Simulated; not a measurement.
# Two runs on YB₆

System: YB₆ (Pm-3m, 7 atoms in the cell).
Method of run A: DFT r2SCAN, scalar-relativistic, plane waves, PAW, no spin polarisation.

The structure derives from an entry of the Crystallography Open Database. Text and figures count atoms from 1; the logs count them from 0 in places.

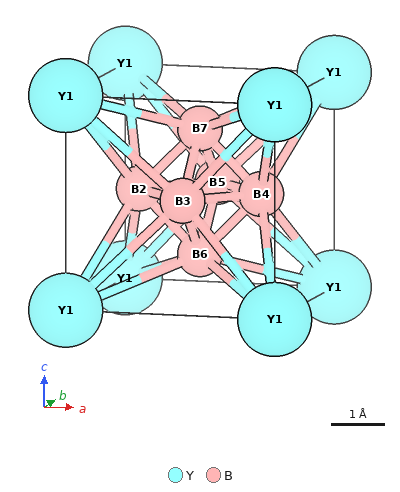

Figure 1. The structure as given in the input (ball-and-stick view of the cell of the calculation, seen slightly off an axis; atoms are numbered from 1 in the order of the input). An atom can appear more than once, as a periodic image.

### Input file, run A
```yaml
crystal:
  lattice:
    - [4.113, 0.0, 0.0]
    - [0.0, 4.113, 0.0]
    - [0.0, 0.0, 4.113]
  atoms:
    - { symbol: "Y", position: [0.0, 0.0, 0.0] }
    - { symbol: B, position: [0.207, 0.5, 0.5] }
    - { symbol: B, position: [0.5, 0.207, 0.5] }
    - { symbol: B, position: [0.793, 0.5, 0.5] }
    - { symbol: B, position: [0.5, 0.793, 0.5] }
    - { symbol: B, position: [0.5, 0.5, 0.207] }
    - { symbol: B, position: [0.5, 0.5, 0.793] }
basis:
  ecutwfc: 500
kpoints:
  mp_grid: { grid: [10, 10, 10] }
hamiltonian:
  xc: r2scan
scf:
  occupations: { method: gaussian, width: 0.1 }
output:
  forces: true
  stress: true
  eigenvalues: true
  populations: true
```

Launched with:
```bash
dft run input.yaml --threads 2 --pin off --max-ram 5120MiB --backend cpu --events-out ev --progress --plain --runs-dir out
```

Hardware: 2 threads of Arm Neoverse V1, 24 GiB of memory available, shared host.

### Output, shortened to warnings, some set-up lines, iterations and results (run A)
```
Basis set: ecut = 500 eV, 1791 PW (Γ), exchange–correlation on 120×120×120 points (64 copies of the dense FFT grid, shifted against one another)
Symmetry: 48 space group operations
k-points: 56 of 1000
Initial density: superposition of atomic densities (neutral atoms: chi_scale 0, normalization atom), corrected by the library's trained network
[...]
SCF iter   1: F=—  HF=-4801.980416 eV  |F-HF|=—  |Δ(HF+E_count)|=         —  Δρ=5.45e-3  dr2=9.39e-3  dr2_τ=9.99e-1  ethr=1.77e-3  ⟨swp⟩=6.0  Hψ=6275  notcnv=0
SCF iter   2: F=—  HF=-4802.089054 eV  |F-HF|=—  |Δ(HF+E_count)|=   1.09e-1  Δρ=4.10e-3  dr2=5.43e-3  dr2_τ=8.77e-5  ethr=3.24e-5  ⟨swp⟩=2.0  Hψ=2668  notcnv=0  defer=118
SCF iter   3: F=—  HF=-4802.091151 eV  |F-HF|=—  |Δ(HF+E_count)|=   2.10e-3  Δρ=5.95e-4  dr2=1.74e-4  dr2_τ=1.11e-4  ethr=1.87e-5  ⟨swp⟩=2.5  Hψ=1874  notcnv=0  defer=118
SCF iter   4: F=—  HF=-4802.091238 eV  |F-HF|=—  |Δ(HF+E_count)|=   8.70e-5  Δρ=2.97e-4  dr2=4.12e-5  dr2_τ=2.64e-6  ethr=6.01e-7  ⟨swp⟩=2.5  Hψ=1746  notcnv=0  defer=118
SCF iter   5: F=—  HF=-4802.091253 eV  |F-HF|=—  |Δ(HF+E_count)|=   1.51e-5  Δρ=4.75e-5  dr2=1.58e-6  dr2_τ=9.51e-8  ethr=1.42e-7  ⟨swp⟩=2.3  Hψ=1784  notcnv=0  defer=118
SCF iter   6: F=-4802.091255 eV  HF=-4802.091254 eV  |F-HF|=6.74e-8  |Δ(HF+E_count)|=   1.37e-6  Δρ=1.15e-5  dr2=8.83e-8  dr2_τ=3.88e-9  ethr=3.45e-10  ⟨swp⟩=8.2  Hψ=6733  …
SCF 1 converged in 6 iterations: F = -4802.091255 eV  dr2 = 8.83e-8
SCF converged after 6 iterations
Free energy (F): -4802.091255 eV
Harris-Foulkes:  -4802.091254 eV  (|F-HF|=6.74e-8)
Internal energy: -4802.086553 eV  (E = F + TS)
E sigma→0 (E₀):  -4802.088904 eV
Entropy (-TS):   -0.004702 eV (-0.672 meV/atom)
Fermi energy:    11.618963 eV
--- Per-component energies (eV) ---
  E_band       = -64.264010
  E_kinetic    = 607.781346
  E_local      = -694.106444  (includes V_loc(G=0)·N_el)
  E_nonlocal   = 116.298730
  E_hartree    = 211.421852
  E_xc         = -360.242450
  E_vxc        = -474.973418  (∫ρ·V_xc dr)
  E_paw        = -3322.122793  (= ΣΔE_a)
  E_vpaw       = -66.264576  (= ΣTr[D̂ρ^β])
  E_aug_tail   = -0.000007  (compensation charges beyond the density's cutoff)
  E_vtau       = 24.153666  (kinetic-family band-sum trace: ∫τ·v_τ [+ j·A + Jᵃ·Aᵃ] dr)
  E_ewald      = -1360.852181
  E_core_change = -0.264606  (= ΣΔE_core)
  E_smearing   = -0.004702  (= −TS)
  E_closure    = 0.000000  (closes the sum)
  Σ components = -4802.091255   (vs F -4802.091255, Δ=0.00e0)
--- Forces (eV/Å), atoms counted from 1 ---
  atom   1  Y     -0.00000000     0.00000000     0.00000000
  atom   2  B     -2.18231878     0.00000000     0.00000000
  atom   3  B     -0.00000000    -2.18231878     0.00000000
  atom   4  B      2.18231878    -0.00000000    -0.00000000
  atom   5  B      0.00000000     2.18231878     0.00000000
  atom   6  B     -0.00000000    -0.00000000    -2.18231878
  atom   7  B     -0.00000000     0.00000000     2.18231878
  max |Σ_I F_I| component: 1.33e-15 eV/Å
--- Stress (GPa, compression-positive) ---
       -0.343634      -0.000000       0.000000
       -0.000000      -0.343634       0.000000
        0.000000       0.000000      -0.343634
  P = ⅓ Tr σ = -0.3436 GPa (-3.436 kbar)
--- Löwdin populations: 7 sites ---
  site symbol       q [e]
     0      Y      9.7425
     1      B      3.1944
     2      B      3.1944
     3      B      3.1944
     4      B      3.1944
     5      B      3.1944
     6      B      3.1944
  spilling = 0.003136 (of n_electrons = 29.000000)
```

For run B the input was changed thus:
```diff
-  mp_grid: { grid: [10, 10, 10] }
+  mp_grid: { grid: [4, 4, 4] }
-  populations: true
```

Predict how the results change.

The free energy of run B is 3.4 meV per atom higher, which measures how much it depends on this numerical setting. The pressure goes from −0.34 to −0.14 GPa. The largest force goes from 2.182 to 2.077 eV/Å. The number of SCF iterations is the same. The irreducible k-points go from 56 to 10.

### Output, shortened to warnings, some set-up lines, iterations and results (run B)
```
Basis set: ecut = 500 eV, 1791 PW (Γ), exchange–correlation on 120×120×120 points (64 copies of the dense FFT grid, shifted against one another)
Symmetry: 48 space group operations
k-points: 10 of 64
Initial density: superposition of atomic densities (neutral atoms: chi_scale 0, normalization atom), corrected by the library's trained network
[...]
SCF iter   1: F=—  HF=-4801.957431 eV  |F-HF|=—  |Δ(HF+E_count)|=         —  Δρ=5.40e-3  dr2=9.63e-3  dr2_τ=1.01e0  ethr=1.77e-3  ⟨swp⟩=5.8  Hψ=1070  notcnv=0
SCF iter   2: F=—  HF=-4802.065113 eV  |F-HF|=—  |Δ(HF+E_count)|=   1.08e-1  Δρ=3.93e-3  dr2=4.77e-3  dr2_τ=9.46e-5  ethr=3.32e-5  ⟨swp⟩=2.0  Hψ=481  notcnv=0  defer=21
SCF iter   3: F=—  HF=-4802.067113 eV  |F-HF|=—  |Δ(HF+E_count)|=   2.00e-3  Δρ=8.30e-4  dr2=2.36e-4  dr2_τ=1.09e-4  ethr=1.65e-5  ⟨swp⟩=2.4  Hψ=343  notcnv=0  defer=11
SCF iter   4: F=—  HF=-4802.067172 eV  |F-HF|=—  |Δ(HF+E_count)|=   5.93e-5  Δρ=2.56e-4  dr2=2.21e-5  dr2_τ=1.75e-6  ethr=8.14e-7  ⟨swp⟩=2.5  Hψ=298  notcnv=0  defer=11
SCF iter   5: F=—  HF=-4802.067183 eV  |F-HF|=—  |Δ(HF+E_count)|=   1.04e-5  Δρ=3.81e-5  dr2=7.99e-7  dr2_τ=5.68e-8  ethr=7.63e-8  ⟨swp⟩=2.3  Hψ=297  notcnv=0  defer=11
SCF iter   6: F=-4802.067184 eV  HF=-4802.067184 eV  |F-HF|=2.91e-8  |Δ(HF+E_count)|=   8.15e-7  Δρ=6.43e-6  dr2=3.07e-8  dr2_τ=2.27e-9  ethr=3.45e-10  ⟨swp⟩=8.6  Hψ=1054  …
SCF 1 converged in 6 iterations: F = -4802.067184 eV  dr2 = 3.07e-8
SCF converged after 6 iterations
Free energy (F): -4802.067184 eV
Harris-Foulkes:  -4802.067184 eV  (|F-HF|=2.91e-8)
Internal energy: -4802.062895 eV  (E = F + TS)
E sigma→0 (E₀):  -4802.065039 eV
Entropy (-TS):   -0.004289 eV (-0.613 meV/atom)
Fermi energy:    11.626562 eV
--- Per-component energies (eV) ---
  E_band       = -64.107739
  E_kinetic    = 607.895982
  E_local      = -694.327894  (includes V_loc(G=0)·N_el)
  E_nonlocal   = 116.309838
  E_hartree    = 211.566266
  E_xc         = -360.260559
  E_vxc        = -475.003743  (∫ρ·V_xc dr)
  E_paw        = -3322.129733  (= ΣΔE_a)
  E_vpaw       = -66.274084  (= ΣTr[D̂ρ^β])
  E_aug_tail   = -0.000007  (compensation charges beyond the density's cutoff)
  E_vtau       = 24.157892  (kinetic-family band-sum trace: ∫τ·v_τ [+ j·A + Jᵃ·Aᵃ] dr)
  E_ewald      = -1360.852181
  E_core_change = -0.264606  (= ΣΔE_core)
  E_smearing   = -0.004289  (= −TS)
  E_closure    = -0.000000  (closes the sum)
  Σ components = -4802.067184   (vs F -4802.067184, Δ=0.00e0)
--- Forces (eV/Å), atoms counted from 1 ---
  atom   1  Y     -0.00000000     0.00000000     0.00000000
  atom   2  B     -2.07708191     0.00000000     0.00000000
  atom   3  B     -0.00000000    -2.07708191     0.00000000
  atom   4  B      2.07708191    -0.00000000     0.00000000
  atom   5  B      0.00000000     2.07708191     0.00000000
  atom   6  B     -0.00000000     0.00000000    -2.07708191
  atom   7  B     -0.00000000     0.00000000     2.07708191
  max |Σ_I F_I| component: 1.45e-18 eV/Å
--- Stress (GPa, compression-positive) ---
       -0.138059       0.000000       0.000000
        0.000000      -0.138059       0.000000
        0.000000       0.000000      -0.138059
  P = ⅓ Tr σ = -0.1381 GPa (-1.381 kbar)
```

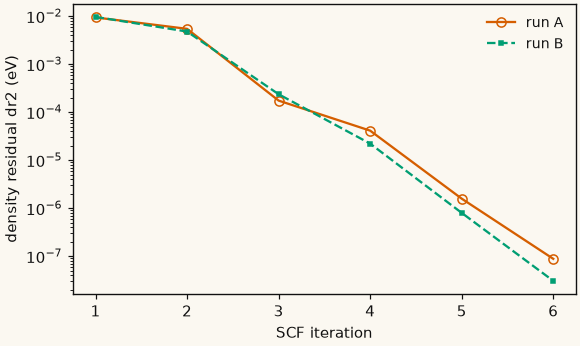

Figure 2. Convergence of the two runs: density residual dr2 against the SCF iteration. Run A takes 6 iterations in all, and run B takes 6.

### The two runs side by side

| quantity | run A | run B |
| --- | --- | --- |
| outcome | converged | converged |
| free energy per atom (eV) | −686.0130 | −686.0096 |
| energy per atom, smearing taken to zero (eV) | −686.0127 | −686.0093 |
| gap on the mesh (eV) | 0.00 | 0.00 |
| pressure (GPa) | −0.34 | −0.14 |
| largest force (eV/Å) | 2.182 | 2.077 |
| SCF iterations | 6 | 6 |
| irreducible k-points | 56 | 10 |
| plane waves at Γ | 1791 | 1791 |
| wall time (shared host) | 7 s | 1.6 s |
